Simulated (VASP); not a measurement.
# CrCuO4: structure and properties in VASP, part 4 of 10

What structure and properties does PBEsol + D3(BJ) + U give CrCuO4, and how near are they to the measured ones? Left out of this account: 1 further run (relaxation: it shows nothing beyond the runs told). The start is a computed cell from the Materials Project.

VASP 6.6.1; PBEsol with D3(BJ), DFT+U (Cr d 4 eV, Cu d 4 eV), spin-polarised from a ferromagnetic start; plane waves and PAW (Cr_pv, Cu, O).

Still holding for the runs below: The magnetic state follows from one typed start and may not be the lowest. Experiment finds antiferromagnetic order in this phase (below 8.2 K, arxiv:1106.0662), so this ferromagnetic run describes another state. The valence top and the conduction bottom belong to opposite spins.

So far, gap on the k-mesh (eV): step 3 (relaxing cell and atoms (PBEsol + D3(BJ) + U)) 1.09. The relaxed cell has a, b, c = 5.397, 8.623, 5.806 Å (conventional setting).

## Step 5: Single point with fields (PBEsol + D3(BJ) + U)

The relaxed cell gets a fresh self-consistent run, on a basis set for its own volume, to fix the density and to check the remaining stress.

The input, INCAR:

```
SYSTEM = CrCuO4
PREC = Accurate
ENCUT = 520
EDIFF = 1E-06
NELM = 100
ISMEAR = 0
SIGMA = 0.05
LREAL = .FALSE.
ALGO = Normal
GGA = PS
IVDW = 12
NBANDS = 70
ISPIN = 2
MAGMOM = 3 3 0.6 0.6 0 0 0 0 0 0 0 0
LDAU = .TRUE.
LDAUTYPE = 2
LDAUL = 2 2 -1
LDAUU = 4 4 0
LDAUJ = 0 0 0
LDAUPRINT = 1
LASPH = .TRUE.
LMAXMIX = 4
LORBIT = 11
LWAVE = .FALSE.
LCHARG = .TRUE.
ISIF = 2
LELF = .TRUE.
LVHAR = .TRUE.
```

The input, POSCAR:

```
CrCuO4
1.0
    2.6986580618     -4.3113553314      0.0000000000
    2.6986580618      4.3113553314      0.0000000000
    0.0000000000      0.0000000000      5.8064337581
Cr Cu O
2 2 8
Direct
    0.6313759221      0.3686240779      0.2500000000
    0.3686240779      0.6313759221      0.7500000000
    0.0000000000      0.0000000000      0.5000000000
    0.0000000000      0.0000000000      0.0000000000
    0.7446786813      0.7805762232      0.7500000000
    0.2553213187      0.2194237768      0.2500000000
    0.7805762232      0.7446786813      0.2500000000
    0.2194237768      0.2553213187      0.7500000000
    0.2615208620      0.7384791380      0.9737275210
    0.7384791380      0.2615208620      0.4737275210
    0.2615208620      0.7384791380      0.5262724790
    0.7384791380      0.2615208620      0.0262724790
```

The input, KPOINTS:

```
Automatic mesh
0
Gamma
5 5 4
0 0 0
```

Potentials, in the order of the species: Cr_pv, Cu and O (PBE family, release 64).

The run is started by

```
$ mpirun -np 8 vasp_std
```

What it wrote:

```text
[banner, memory and clock lines left out]
running    8 mpi-ranks, on    1 nodes
 distrk:  each k-point on    8 cores,    1 groups
 distr:  one band on    1 cores,    8 groups

 POSCAR found type information on POSCAR CrCuO
 POSCAR found :  3 types and      12 ions
 [... a notice as in an earlier step ...]

 [... a notice as in an earlier step ...]

 LDA part: xc-table for (Slater+PW92), standard interpolation
|                                                                             |
|           W    W    AA    RRRRR   N    N  II  N    N   GGGG   !!!           |
|           W    W   A  A   R    R  NN   N  II  NN   N  G    G  !!!           |
|           W    W  A    A  R    R  N N  N  II  N N  N  G       !!!           |
|           W WW W  AAAAAA  RRRRR   N  N N  II  N  N N  G  GGG   !            |
|           WW  WW  A    A  R   R   N   NN  II  N   NN  G    G                |
|           W    W  A    A  R    R  N    N  II  N    N   GGGG   !!!           |
|                                                                             |
|     The number of bands has been changed from the values supplied in        |
|     The orbitals not found in the WAVECAR file will be initialized with     |
|     random numbers, which is usually adequate. For correlated               |
|     calculations, however, you should redo the groundstate calculation.     |
|     I found NBANDS = 70. Now, NBANDS = 72.                                  |
|                                                                             |

 POSCAR, INCAR and KPOINTS ok, starting setup
 FFT: planning ... GRIDC
 FFT: planning ... GRID_SOFT
 FFT: planning ... GRID
 WAVECAR not read
 entering main loop
       N       E                     dE             d eps       ncg     rms          rms(c)
DAV:   1     0.128985089347E+04    0.12899E+04   -0.45070E+04  8200   0.165E+03
DAV:   2     0.121564753592E+03   -0.11683E+04   -0.10312E+04  8168   0.481E+02
DAV:   3    -0.865448299356E+02   -0.20811E+03   -0.19016E+03  8352   0.199E+02
DAV:   4    -0.995755302319E+02   -0.13031E+02   -0.12779E+02  9800   0.544E+01
DAV:   5    -0.100071443336E+03   -0.49591E+00   -0.49185E+00 10384   0.111E+01    0.747E+01
DAV:   6    -0.115263177784E+03   -0.15192E+02   -0.10790E+02 10760   0.130E+02    0.136E+03
DAV:   7    -0.114650887247E+03    0.61229E+00   -0.45576E+01  8896   0.260E+01    0.148E+03
DAV:   8    -0.112450285937E+03    0.22006E+01   -0.11004E+00 11008   0.452E+00    0.148E+03
DAV:   9    -0.134383733102E+03   -0.21933E+02   -0.42038E+00 11184   0.123E+01    0.150E+03
DAV:  10    -0.912392329706E+02    0.43145E+02   -0.66575E+01  9856   0.675E+01    0.824E+02
DAV:  11    -0.723268437890E+02    0.18912E+02   -0.16083E+01 10920   0.613E+01    0.105E+03
DAV:  12    -0.607240355991E+02    0.11603E+02   -0.10653E+01 11560   0.659E+01    0.122E+03
DAV:  13    -0.609455367662E+02   -0.22150E+00   -0.35605E+00 11616   0.322E+01    0.126E+03
DAV:  14    -0.599381154234E+02    0.10074E+01   -0.59161E+00 10976   0.201E+01    0.136E+03
DAV:  15    -0.576380997490E+02    0.23000E+01   -0.14538E+00 12400   0.148E+01    0.142E+03
DAV:  16    -0.602947137197E+02   -0.26566E+01   -0.14270E+00 11352   0.654E+00    0.144E+03
DAV:  17    -0.401519366991E+02    0.20143E+02   -0.55214E+00 11968   0.178E+01    0.158E+03
DAV:  18    -0.979085137266E+01    0.30361E+02   -0.11052E+01 11352   0.174E+01    0.166E+03
DAV:  19    -0.479098211195E+02   -0.38119E+02   -0.12171E+01 10968   0.191E+01    0.157E+03
DAV:  20    -0.432830763742E+02    0.46267E+01   -0.11740E+00  9696   0.561E+00    0.158E+03
DAV:  21    -0.525155883435E+02   -0.92325E+01   -0.15329E+00 10680   0.717E+00    0.156E+03
DAV:  22    -0.599743152251E+02   -0.74587E+01   -0.21745E+00 10768   0.812E+00    0.152E+03
DAV:  23    -0.582127065651E+02    0.17616E+01   -0.14619E+00 11912   0.150E+01    0.140E+03
DAV:  24    -0.593856516305E+02   -0.11729E+01   -0.41030E+00 11544   0.210E+01    0.153E+03
DAV:  25    -0.746883310843E+02   -0.15303E+02   -0.75504E+00 11608   0.285E+01    0.106E+03
DAV:  26    -0.772731861378E+02   -0.25849E+01   -0.58278E+00 10536   0.212E+01    0.455E+02
DAV:  27    -0.768795317929E+02    0.39365E+00   -0.10164E+00 10832   0.936E+00    0.225E+02
DAV:  28    -0.749145494575E+02    0.19650E+01   -0.16565E+00 11800   0.130E+01    0.159E+02
DAV:  29    -0.748104271130E+02    0.10412E+00   -0.12197E+00 10752   0.699E+00    0.121E+02
DAV:  30    -0.747384031796E+02    0.72024E-01   -0.12886E-01 10856   0.327E+00    0.994E+01
[...]
DAV:  40    -0.746781343471E+02    0.16308E-02   -0.22598E-03  9616   0.338E-01    0.267E+01
DAV:  41    -0.746717662675E+02    0.63681E-02   -0.17404E-03 10936   0.483E-01    0.149E+01
DAV:  42    -0.746694224836E+02    0.23438E-02   -0.19422E-03 10456   0.412E-01    0.717E+00
DAV:  43    -0.746692899024E+02    0.13258E-03   -0.10760E-03 11336   0.338E-01    0.410E+00
DAV:  44    -0.746696060192E+02   -0.31612E-03   -0.43202E-04 12808   0.264E-01    0.240E+00
DAV:  45    -0.746696520280E+02   -0.46009E-04   -0.17005E-04 10736   0.842E-02    0.157E+00
DAV:  46    -0.746696645125E+02   -0.12485E-04   -0.45564E-05 12168   0.715E-02    0.751E-01
DAV:  47    -0.746696597804E+02    0.47321E-05   -0.24956E-05 11440   0.370E-02    0.407E-01
DAV:  48    -0.746696578478E+02    0.19326E-05   -0.96200E-06 11272   0.331E-02    0.206E-01
DAV:  49    -0.746696552157E+02    0.26321E-05   -0.70004E-06 10624   0.233E-02    0.153E-01
DAV:  50    -0.746696533197E+02    0.18960E-05   -0.26973E-06  7976   0.205E-02    0.820E-02
DAV:  51    -0.746696539381E+02   -0.61841E-06   -0.32744E-06  6616   0.112E-02
   1 F= -.76631107E+02 E0= -.76631107E+02  d E =-.676366E-11  mag=    -2.0001
```

The job ended after 7.2 min (8 MPI ranks of AMD EPYC 7R43, shared host; peak memory 1.5 GiB; 57 min of CPU time).

Parts of OUTCAR (step 5):

```text
 Found     27 irreducible k-points:

   k-points           NKPTS =     27   k-points in BZ     NKDIM =     27   number of bands    NBANDS=     72

   NELECT =      94.0000    total number of electrons

atom =   1  type =  1  l = 2

 onsite density matrix

spin component  1

  0.4447 -0.0000  0.0000 -0.0000  0.0000
 -0.0000  0.5791  0.0000  0.0000  0.0000
  0.0000  0.0000  0.4946 -0.0000 -0.0618
 -0.0000  0.0000 -0.0000  0.3735  0.0000
  0.0000  0.0000 -0.0618  0.0000  0.4094

spin component  2

  0.4645 -0.0000  0.0000 -0.0000  0.0000
 -0.0000  0.5779  0.0000 -0.0000 -0.0000
  0.0000  0.0000  0.4942  0.0000 -0.0606
 -0.0000 -0.0000  0.0000  0.3754  0.0000
  0.0000 -0.0000 -0.0606  0.0000  0.3959

 occupancies and eigenvectors

  o =  0.3670  v =  0.0000  0.0000  0.0000  0.0000  0.0000  0.0000  0.0000  0.4302  0.0000  0.9027      0.0000  0.0000  0.0000  0.0000  0.0000  0.0000  0.0000  0.0000  0.0000  0.0000
  o =  0.3735  v =  0.0000 -0.0000  0.0000 -1.0000  0.0000  0.0000  0.0000  0.0000  0.0000  0.0000      0.0000  0.0000  0.0000  0.0000  0.0000  0.0000  0.0000  0.0000  0.0000  0.0000
  o =  0.3754  v =  0.0000  0.0000  0.0000  0.0000  0.0000  0.0000 -0.0000  0.0000 -1.0000  0.0000      0.0000  0.0000  0.0000  0.0000  0.0000  0.0000  0.0000  0.0000  0.0000  0.0000
  o =  0.3770  v =  0.0000  0.0000 -0.4652 -0.0000 -0.8852  0.0000  0.0000  0.0000  0.0000  0.0000      0.0000  0.0000  0.0000  0.0000  0.0000  0.0000  0.0000  0.0000  0.0000  0.0000
  o =  0.4447  v =  1.0000  0.0000  0.0000  0.0000  0.0000  0.0000  0.0000  0.0000  0.0000  0.0000      0.0000  0.0000  0.0000  0.0000  0.0000  0.0000  0.0000  0.0000  0.0000  0.0000
  o =  0.4645  v =  0.0000  0.0000  0.0000  0.0000  0.0000  1.0000  0.0000  0.0000  0.0000  0.0000      0.0000  0.0000  0.0000  0.0000  0.0000  0.0000  0.0000  0.0000  0.0000  0.0000
  o =  0.5231  v =  0.0000  0.0000  0.0000  0.0000  0.0000  0.0000 -0.0000  0.9027  0.0000 -0.4302      0.0000  0.0000  0.0000  0.0000  0.0000  0.0000  0.0000  0.0000  0.0000  0.0000
  o =  0.5270  v =  0.0000 -0.0000 -0.8852  0.0000  0.4652  0.0000  0.0000  0.0000  0.0000  0.0000      0.0000  0.0000  0.0000  0.0000  0.0000  0.0000  0.0000  0.0000  0.0000  0.0000
  o =  0.5779  v =  0.0000  0.0000  0.0000  0.0000  0.0000  0.0000 -1.0000 -0.0000  0.0000  0.0000      0.0000  0.0000  0.0000  0.0000  0.0000  0.0000  0.0000  0.0000  0.0000  0.0000
  o =  0.5791  v =  0.0000 -1.0000  0.0000  0.0000 -0.0000  0.0000  0.0000  0.0000  0.0000  0.0000      0.0000  0.0000  0.0000  0.0000  0.0000  0.0000  0.0000  0.0000  0.0000  0.0000

atom =   2  type =  1  l = 2

 onsite density matrix

spin component  1

  0.4447 -0.0000  0.0000 -0.0000  0.0000
 -0.0000  0.5791  0.0000  0.0000 -0.0000
  0.0000  0.0000  0.4946  0.0000 -0.0618
 -0.0000  0.0000  0.0000  0.3735  0.0000
  0.0000 -0.0000 -0.0618  0.0000  0.4094

spin component  2

 occupancies and eigenvectors

  o =  0.3670  v =  0.0000  0.0000  0.0000  0.0000  0.0000  0.0000  0.0000  0.4302  0.0000  0.9027      0.0000  0.0000  0.0000  0.0000  0.0000  0.0000  0.0000  0.0000  0.0000  0.0000
  o =  0.3735  v =  0.0000 -0.0000 -0.0000 -1.0000 -0.0000  0.0000  0.0000  0.0000  0.0000  0.0000      0.0000  0.0000  0.0000  0.0000  0.0000  0.0000  0.0000  0.0000  0.0000  0.0000
  o =  0.3754  v =  0.0000  0.0000  0.0000  0.0000  0.0000  0.0000  0.0000  0.0000 -1.0000  0.0000      0.0000  0.0000  0.0000  0.0000  0.0000  0.0000  0.0000  0.0000  0.0000  0.0000
  o =  0.3770  v =  0.0000  0.0000 -0.4652  0.0000 -0.8852  0.0000  0.0000  0.0000  0.0000  0.0000      0.0000  0.0000  0.0000  0.0000  0.0000  0.0000  0.0000  0.0000  0.0000  0.0000
  o =  0.4447  v =  1.0000  0.0000  0.0000  0.0000  0.0000  0.0000  0.0000  0.0000  0.0000  0.0000      0.0000  0.0000  0.0000  0.0000  0.0000  0.0000  0.0000  0.0000  0.0000  0.0000
  o =  0.4645  v =  0.0000  0.0000  0.0000  0.0000  0.0000  1.0000  0.0000  0.0000  0.0000  0.0000      0.0000  0.0000  0.0000  0.0000  0.0000  0.0000  0.0000  0.0000  0.0000  0.0000
  o =  0.5231  v =  0.0000  0.0000  0.0000  0.0000  0.0000  0.0000  0.0000  0.9027  0.0000 -0.4302      0.0000  0.0000  0.0000  0.0000  0.0000  0.0000  0.0000  0.0000  0.0000  0.0000
  o =  0.5270  v =  0.0000  0.0000 -0.8852 -0.0000  0.4652  0.0000  0.0000  0.0000  0.0000  0.0000      0.0000  0.0000  0.0000  0.0000  0.0000  0.0000  0.0000  0.0000  0.0000  0.0000
  o =  0.5779  v =  0.0000  0.0000  0.0000  0.0000  0.0000  0.0000 -1.0000  0.0000 -0.0000  0.0000      0.0000  0.0000  0.0000  0.0000  0.0000  0.0000  0.0000  0.0000  0.0000  0.0000
  o =  0.5791  v =  0.0000 -1.0000 -0.0000  0.0000  0.0000  0.0000  0.0000  0.0000  0.0000  0.0000      0.0000  0.0000  0.0000  0.0000  0.0000  0.0000  0.0000  0.0000  0.0000  0.0000

atom =   3  type =  2  l = 2

 onsite density matrix

spin component  1

spin component  2

  0.9703  0.0000  0.0000  0.0057  0.0000
  0.0000  0.9696  0.0017  0.0000  0.0002
  0.0000  0.0017  0.9759  0.0000  0.0016
  0.0057  0.0000  0.0000  1.0122  0.0000
  0.0000  0.0002  0.0016  0.0000  0.9789

 occupancies and eigenvectors

  o =  0.3547  v = -0.1496  0.0000  0.0000 -0.9887  0.0000  0.0000  0.0000  0.0000  0.0000  0.0000      0.0000  0.0000  0.0000  0.0000  0.0000  0.0000  0.0000  0.0000  0.0000  0.0000
[...]
o =  0.9692  v =  0.0000  0.0000  0.0000  0.0000  0.0000  0.0000  0.9695  0.2445  0.0000 -0.0173      0.0000  0.0000  0.0000  0.0000  0.0000  0.0000  0.0000  0.0000  0.0000  0.0000
  o =  0.9696  v =  0.0000  0.0000  0.0000  0.0000  0.0000 -0.9913  0.0000  0.0000 -0.1316  0.0000      0.0000  0.0000  0.0000  0.0000  0.0000  0.0000  0.0000  0.0000  0.0000  0.0000
  o =  0.9729  v =  0.0000  0.1185 -0.8909  0.0000 -0.4384  0.0000  0.0000  0.0000  0.0000  0.0000      0.0000  0.0000  0.0000  0.0000  0.0000  0.0000  0.0000  0.0000  0.0000  0.0000
  o =  0.9747  v =  0.0000 -0.1317  0.4235  0.0000 -0.8963  0.0000  0.0000  0.0000  0.0000  0.0000      0.0000  0.0000  0.0000  0.0000  0.0000  0.0000  0.0000  0.0000  0.0000  0.0000
  o =  0.9755  v =  0.0000  0.0000  0.0000  0.0000  0.0000  0.0000 -0.2281  0.8745  0.0000 -0.4281      0.0000  0.0000  0.0000  0.0000  0.0000  0.0000  0.0000  0.0000  0.0000  0.0000
  o =  0.9797  v =  0.0000  0.0000  0.0000  0.0000  0.0000  0.0000  0.0896 -0.4190  0.0000 -0.9036      0.0000  0.0000  0.0000  0.0000  0.0000  0.0000  0.0000  0.0000  0.0000  0.0000
  o =  1.0130  v =  0.0000  0.0000  0.0000  0.0000  0.0000 -0.1316  0.0000  0.0000  0.9913  0.0000      0.0000  0.0000  0.0000  0.0000  0.0000  0.0000  0.0000  0.0000  0.0000  0.0000

 E-fermi :   2.5518

 spin component 1
 k-point     1 :       0.0000    0.0000    0.0000
  band No.  band energies     occupation
    ...
     42       0.6899      1.00000
     43       0.8142      1.00000
     44       1.3632      1.00000
     45       1.6196      1.00000
     46       1.7328      1.00000
     47       3.5001      0.00000
     48       3.5113      0.00000
     49       4.1194      0.00000
     50       4.8097      0.00000
     51       5.1205      0.00000
    ...

 k-point     2 :       0.2000    0.0000    0.0000
  band No.  band energies     occupation
    ...
     42       0.7070      1.00000
     43       0.8878      1.00000
     44       1.3965      1.00000
     45       1.4311      1.00000
     46       1.9138      1.00000
     47       3.5523      0.00000
     48       3.6994      0.00000
     49       4.3462      0.00000
     50       4.8456      0.00000
     51       4.9335      0.00000
    ...

 k-point     3 :       0.4000    0.0000    0.0000
  band No.  band energies     occupation
    ...
     42       0.9187      1.00000
     43       0.9433      1.00000
     44       0.9669      1.00000
     45       1.6194      1.00000
     46       2.1076      1.00000
     47       3.7756      0.00000
     48       4.0853      0.00000
     49       4.6396      0.00000
     50       4.6716      0.00000
     51       4.8634      0.00000
    ...

 k-point     4 :       0.2000    0.2000    0.0000
  band No.  band energies     occupation
    ...
     42       0.7288      1.00000
     43       0.8857      1.00000
     44       1.0017      1.00000
     45       1.6126      1.00000
     46       2.0607      1.00000
     47       3.7257      0.00000
     48       4.0783      0.00000
     49       4.6558      0.00000
     50       4.7300      0.00000
     51       4.8538      0.00000
    ...

 Edisp (eV)   -1.96145

  Total      -0.01094     0.02322     0.00423     0.00000    -0.00000     0.00000
  in kB      -0.12975     0.27535     0.05018     0.00000    -0.00000     0.00000
  external pressure =        0.07 kB  Pullay stress =        0.00 kB

 POSITION                                       TOTAL-FORCE (eV/Angst)
 -----------------------------------------------------------------------------------
      2.69866     -1.13282      1.45161         0.000000      0.000026     -0.000000
      2.69866      1.13282      4.35483         0.000000     -0.000026     -0.000000
      0.00000      0.00000      2.90322         0.000000     -0.000000     -0.000000
      0.00000      0.00000      0.00000        -0.000000     -0.000000     -0.000000
      4.11614      0.15477      4.35483        -0.004366     -0.003129     -0.000000
      1.28117     -0.15477      1.45161         0.004366      0.003129     -0.000000
      4.11614     -0.15477      1.45161        -0.004366      0.003129     -0.000000
      1.28117      0.15477      4.35483         0.004366     -0.003129     -0.000000
      2.69866      2.05634      5.65388         0.000000     -0.002979      0.007766
      2.69866     -2.05634      2.75067         0.000000      0.002979      0.007766
      2.69866      2.05634      3.05577         0.000000     -0.002979     -0.007766
      2.69866     -2.05634      0.15255         0.000000      0.002979     -0.007766
 -----------------------------------------------------------------------------------
    total drift:                                0.000000     -0.000000      0.000000

  FREE ENERGIE OF THE ION-ELECTRON SYSTEM (eV)
  ---------------------------------------------------
  free  energy   TOTEN  =       -76.6311068353 eV

  energy  without entropy=      -76.6311068353  energy(sigma->0) =      -76.63110684

 total charge
# of ion       s       p       d       tot
------------------------------------------
    1        0.544   6.719   4.545  11.807
    2        0.544   6.719   4.545  11.807
    3        0.348   0.408   9.120   9.877
    4        0.348   0.408   9.120   9.877
    5        1.566   3.437   0.000   5.003
    6        1.566   3.437   0.000   5.003
    7        1.566   3.437   0.000   5.003
    8        1.566   3.437   0.000   5.003
    9        1.604   3.338   0.000   4.942
   10        1.604   3.338   0.000   4.942
   11        1.604   3.338   0.000   4.942
   12        1.604   3.338   0.000   4.942
--------------------------------------------------
tot         14.464  41.352  27.330  83.146

 magnetization (x)
# of ion       s       p       d       tot
------------------------------------------
    1       -0.002  -0.006  -0.006  -0.015
    2       -0.002  -0.006  -0.006  -0.015
    3        0.002   0.001  -0.673  -0.670
    4        0.002   0.001  -0.673  -0.670
    5       -0.009  -0.093   0.000  -0.102
    6       -0.009  -0.093   0.000  -0.102
    7       -0.009  -0.093   0.000  -0.102
    8       -0.009  -0.093   0.000  -0.102
    9       -0.000  -0.035   0.000  -0.035
   10       -0.000  -0.035   0.000  -0.035
   11       -0.000  -0.035   0.000  -0.035
   12       -0.000  -0.035   0.000  -0.035
--------------------------------------------------
tot         -0.038  -0.520  -1.358  -1.916

[... 10 parts as in an earlier step ...]

[... 9 further parts left out ...]
```

With spin, VASP writes an ELF for each channel.

Numbers from this step:

- SCF cycles: 51
- bands: 72
- Fermi energy: 2.552 eV
- pressure: 0.006526 GPa
- moment of the cell, from the last line of the log: -2.000 μB
- gap on the k-mesh: 1.088 eV

Spin moment in the PAW sphere by atom:

```
atom  spin moment in the PAW sphere (μB)
 Cr1                              -0.015
 Cr2                              -0.015
 Cu3                              -0.670
 Cu4                              -0.670
  O5                              -0.102
  O6                              -0.102
  O7                              -0.102
  O8                              -0.102
  O9                              -0.035
 O10                              -0.035
 O11                              -0.035
 O12                              -0.035
```

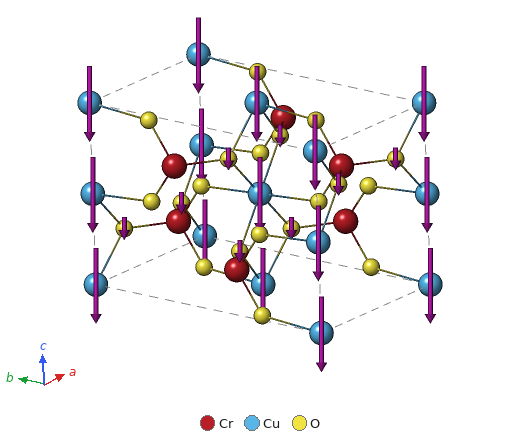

Spin moment in the PAW sphere as arrows, the longest 0.67 μB. Up and down stand for the sign. Arrows give size and sign along the axis of quantisation, drawn up and down the page. Each arrow also spans its atom, so small moments look longer than they are. Some periodic images of atoms are drawn too.

Valence electrons inside each PAW sphere by angular momentum. Sphere charges, by row:

```
atom  s (e)  p (e)  d (e)  tot (e)
 Cr1  0.544  6.719  4.545    11.81
 Cr2  0.544  6.719  4.545    11.81
 Cu3  0.348  0.408   9.12    9.877
 Cu4  0.348  0.408   9.12    9.877
  O5  1.566  3.437      0    5.003
  O6  1.566  3.437      0    5.003
  O7  1.566  3.437      0    5.003
  O8  1.566  3.437      0    5.003
  O9  1.604  3.338      0    4.942
 O10  1.604  3.338      0    4.942
 O11  1.604  3.338      0    4.942
 O12  1.604  3.338      0    4.942
```

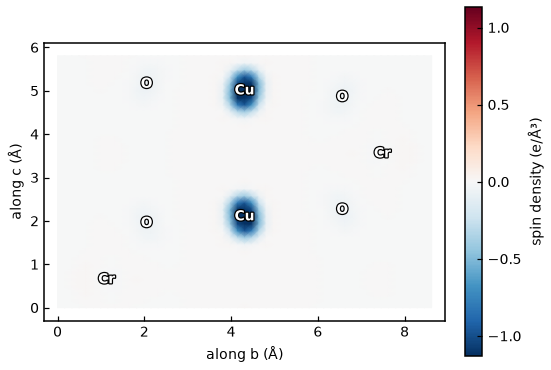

Spin density in the bc plane of the conventional cell at fractional x = 0.000, with atoms of Cr and Cu and O within 0.2 Å of it. The map starts off the cell's origin, so that atoms lie inside it.

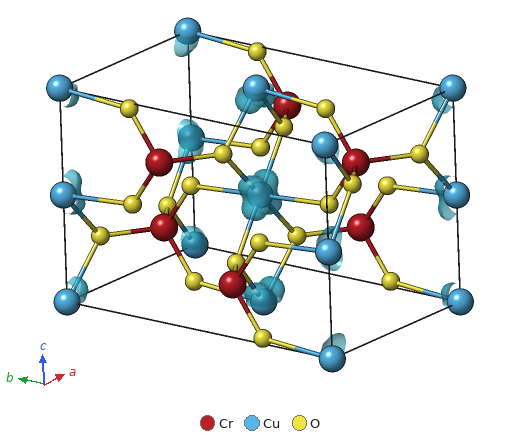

Surface of spin density = −0.32 e/Å³, which holds about 50 % of the integral of its size.

(Part 4 of 10 ends here.)

[Lines on the potential files, build, host, timing and source positions are cut from VASP's logs without a mark.]

[Logs are printed without paths, hosts, clocks, repeated set-up lines and the standing remarks that a program may print on its own settings, such as how far it seeks lower states.]

[Hosts, paths, dates, database ids (printed as entryN), source tags and the programs' standing remarks are cut or masked in the printed files.]

[A measured line is paired with the nearest computed mode of its activity, which favours agreement.]

[In band tables of VASP the shares of atoms and orbitals are scaled to a sum of 1 inside the atoms' spheres.]
